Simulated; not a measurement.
# Density of states of 1T-ZrS₂ monolayer stretched by 4 %

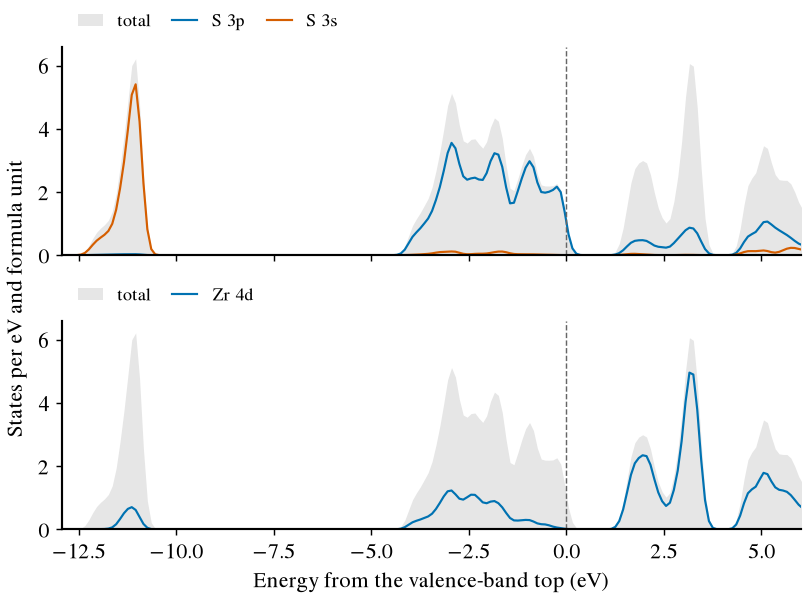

1T-ZrS₂ monolayer stretched by 4 %, a = 3.775 Å in the plane. Calculated with the PBEsol functional (a plane-wave cutoff of 420 eV and 12 × 12 × 1 k-points). The curves are smoothed (Gaussian, σ = 0.11 eV). Zero is the top of the valence band.

At the top of the valence band, within 1 eV of its edge, the states are almost purely S 3p (92 %). Above the gap of 1.5 eV, the first 1.5 eV of empty states are mainly Zr 4d (77 %) with S 3p (18 %). Two groups of filled states stand apart in the plot, 6.6 eV from each other: 12 electrons per formula unit between −4.1 and 0.0 eV (S 3p leads) and 4 electrons per formula unit between −12.3 and −10.7 eV (S 3s leads). The highest peak of filled states in the plot, at about −11.0 eV, is mainly S 3s (86 %) with Zr 4d (10 %).

PBEsol as a rule gives too small a gap.

Cost of the run (SCF, states at listed k-points and DOS, PBEsol, ZrS2, 3 atoms, k-mesh 12×12×1, cutoff 420 eV): 18 s of wall time on 4 threads of Intel Xeon at 2.50GHz (Skylake/Cascade Lake), shared host.
